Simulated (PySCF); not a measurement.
# RbLi (SMILES [Li][Rb]) at r2SCAN/def2-TZVPP (core potential)

Aim: the energy change on altering one bond length of RbLi at r2SCAN/def2-TZVPP (core potential), from 2 runs. The job is set up through a Python script.

The results are computed with PySCF 2.14.0.

2 further runs of the same task are left out: 2 set aside as unsound or not needed.

## (1) The system as given

RbLi: 2 atoms, total charge 0, spin state singlet. As SMILES, `[Li][Rb]`. Geometry: a GFN2-xTB relaxation, a rough one for these elements and not checked as a minimum.

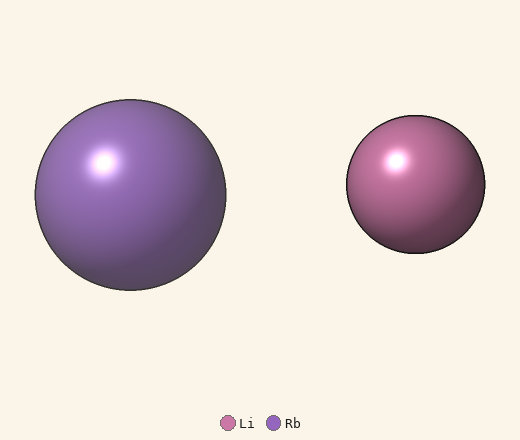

Viewed from a chosen angle; lithium pink, rubidium purple.

## (2) The energy at r2SCAN/def2-TZVPP (core potential)

Contents of job.py:

```python
from pyscf import gto, dft

mol = gto.Mole()
mol.atom = '''
Li     0.000000     0.000000     0.000000
Rb     0.000000     0.000000     3.150370
'''
mol.verbose = 3
mol.ecp = {'Rb': 'def2-svp'}
mol.basis = 'def2-tzvpp'
mol.max_memory = 1860
mol.spin = 0
mol.build()

myscf = dft.RKS(mol, xc='r2scan')
myscf.conv_tol = 1e-10
myscf.grids.level = 5
myscf.kernel()
if not myscf.converged:
    myscf = myscf.newton().run(myscf.mo_coeff, myscf.mo_occ)

e_final = myscf.e_tot
print('Final energy', e_final)
```

Started as:

```bash
$ OMP_NUM_THREADS=1 python job.py
```

The program printed:

```text
converged SCF energy = -31.591020503255
Final energy -31.59102050325501
```

Wall time 11 s (1 thread of Intel Xeon at 2.50GHz (Skylake/Cascade Lake), shared host); peak memory 0.31 GiB.

## (3) The distorted shape, same level

Contents of run.py:

```python
from pyscf import gto, dft

mol = gto.M(
    atom='Li 0.000000 0.000000 -0.472530; Rb 0.000000 0.000000 3.150370',
    charge=0,
    basis='def2-tzvpp',
    max_memory=1860,
    spin=0,
    ecp={'Rb': 'def2-svp'},
    verbose=4,
)

mf = dft.RKS(mol, xc='r2scan')
mf.conv_tol = 1e-10
mf.grids.level = 5
mf.kernel()
if not mf.converged:
    mf = mf.newton().run(mf.mo_coeff, mf.mo_occ)

etot = mf.e_tot
print(f'total energy: {etot:.8f} hartree')
```

Started as:

```bash
$ OMP_NUM_THREADS=1 python run.py
```

The program printed:

```text
PySCF version 2.14.0

[INPUT] num. atoms = 2
[INPUT] num. electrons = 12
[INPUT] charge = 0
[INPUT] spin (= nelec alpha-beta = 2S) = 0
[INPUT] symmetry False subgroup None
[INPUT] Mole.unit = angstrom
[INPUT] Symbol           X                Y                Z      unit          X                Y                Z       unit  Magmom
[INPUT]  1 Li     0.000000000000   0.000000000000  -0.472530000000 AA    0.000000000000   0.000000000000  -0.892952285641 Bohr   0.0
[INPUT]  2 Rb     0.000000000000   0.000000000000   3.150370000000 AA    0.000000000000   0.000000000000   5.953336491046 Bohr   0.0

nuclear repulsion = 3.94374249767866
number of shells = 23
number of NR pGTOs = 75
number of NR cGTOs = 59
basis = def2-tzvpp
ecp = {'Rb': 'def2-svp'}

******** <class 'pyscf.dft.rks.RKS'> ********
method = RKS
initial guess = minao
damping factor = 0
level_shift factor = 0
DIIS = <class 'pyscf.scf.diis.CDIIS'>
diis_start_cycle = 1
diis_space = 8
diis_damp = 0
SCF conv_tol = 1e-10
SCF conv_tol_grad = None
SCF max_cycles = 50
direct_scf = True
direct_scf_tol = 1e-13
XC library pyscf.dft.libxc version 7.0.0
    S. Lehtola, C. Steigemann, M. J.T. Oliveira, and M. A.L. Marques.,  SoftwareX 7, 1–5 (2018)
XC functionals = r2scan
    J. W. Furness, A. D. Kaplan, J. Ning, J. P. Perdew, and J. Sun.,  J. Phys. Chem. Lett. 11, 8208-8215 (2020)
    J. W. Furness, A. D. Kaplan, J. Ning, J. P. Perdew, and J. Sun.,  J. Phys. Chem. Lett. 11, 9248-9248 (2020)
    J. W. Furness, A. D. Kaplan, J. Ning, J. P. Perdew, and J. Sun.,  J. Phys. Chem. Lett. 11, 8208-8215 (2020)
    J. W. Furness, A. D. Kaplan, J. Ning, J. P. Perdew, and J. Sun.,  J. Phys. Chem. Lett. 11, 9248-9248 (2020)
radial grids:
    Treutler-Ahlrichs [JCP 102, 346 (1995); DOI:10.1063/1.469408] (M4) radial grids

becke partition: Becke, JCP 88, 2547 (1988); DOI:10.1063/1.454033
pruning grids: <function nwchem_prune>
grids dens level: 5
symmetrized grids: False
atomic radii adjust function: <function treutler_atomic_radii_adjust>
small_rho_cutoff = 0
Set gradient conv threshold to 1e-05
Initial guess from minao.
tot grids = 88904
init E= -28.8918945490625
  HOMO = -0.21561246068497  LUMO = -0.153293800539998  gap/eV = 1.69578
cycle= 1 E= -31.5426508158019  delta_E= -2.65  |g|= 0.32  |ddm|= 2.51
  HOMO = -0.0775275462505274  LUMO = -0.0275717280586345  gap/eV = 1.35937
cycle= 2 E= -31.5689316479012  delta_E= -0.0263  |g|= 0.209  |ddm|= 1.87
  HOMO = -0.0889236346424584  LUMO = -0.0440631624336594  gap/eV = 1.22072
cycle= 3 E= -31.5908887346289  delta_E= -0.022  |g|= 0.04  |ddm|= 0.901
  HOMO = -0.0994027882838997  LUMO = -0.0506772377170428  gap/eV = 1.32589
cycle= 4 E= -31.5937070681395  delta_E= -0.00282  |g|= 0.0275  |ddm|= 0.491
  HOMO = -0.0977926182006583  LUMO = -0.0524490483724918  gap/eV = 1.23386
cycle= 5 E= -31.5946276902533  delta_E= -0.000921  |g|= 0.00607  |ddm|= 0.109
  HOMO = -0.0989609407151237  LUMO = -0.0540079850706983  gap/eV = 1.22323
cycle= 6 E= -31.5946944117906  delta_E= -6.67e-05  |g|= 0.000686  |ddm|= 0.0345
  HOMO = -0.0993079268914816  LUMO = -0.0545346930203341  gap/eV = 1.21834
cycle= 7 E= -31.594695141909  delta_E= -7.3e-07  |g|= 0.000133  |ddm|= 0.00383
  HOMO = -0.0993124086203554  LUMO = -0.0545459483416604  gap/eV = 1.21816
cycle= 8 E= -31.59469516636  delta_E= -2.45e-08  |g|= 2.22e-05  |ddm|= 0.00121
  HOMO = -0.0993165385871384  LUMO = -0.0545551877637775  gap/eV = 1.21802
cycle= 9 E= -31.5946951679175  delta_E= -1.56e-09  |g|= 7.5e-06  |ddm|= 0.000325
  HOMO = -0.0993157975780516  LUMO = -0.0545566581926071  gap/eV = 1.21796
cycle= 10 E= -31.5946951680789  delta_E= -1.61e-10  |g|= 1.65e-06  |ddm|= 0.000125
  HOMO = -0.0993164598788021  LUMO = -0.0545573272020294  gap/eV = 1.21796
cycle= 11 E= -31.594695168082  delta_E= -3.11e-12  |g|= 1.32e-07  |ddm|= 1.38e-05
  HOMO = -0.0993163880781069  LUMO = -0.0545572854937573  gap/eV = 1.21796
Extra cycle  E= -31.5946951680821  delta_E= -5.68e-14  |g|= 1.43e-07  |ddm|= 1.55e-06
converged SCF energy = -31.5946951680821
total energy: -31.59469517 hartree
```

Run time: 12 s. Hardware: 1 thread of Intel Xeon at 2.50GHz (Skylake/Cascade Lake), shared host; peak memory 0.31 GiB.

## (4) Summary of results

At r2SCAN/def2-TZVPP (core potential):

| quantity | value |
| --- | --- |
| first shape: total energy | -31.59102 Eh |
| first shape: dipole moment | 3.68 D |
| first shape: HOMO energy | -2.80 eV |
| first shape: LUMO energy | -1.37 eV |
| first shape: HOMO–LUMO gap | 1.43 eV |
| distorted shape: total energy | -31.59470 Eh |
| distorted shape: dipole moment | 4.11 D |
| distorted shape: HOMO energy | -2.70 eV |
| distorted shape: LUMO energy | -1.48 eV |
| distorted shape: HOMO–LUMO gap | 1.22 eV |
| energy change with the Li1–Rb2 bond stretched from 3.150 to 3.623 Å | -0.100 eV |

With the Li1–Rb2 bond stretched from 3.150 to 3.623 Å the energy falls by 0.10 eV (2.3 kcal/mol). The first shape isn't relaxed at this level, so the change isn't measured from a minimum.
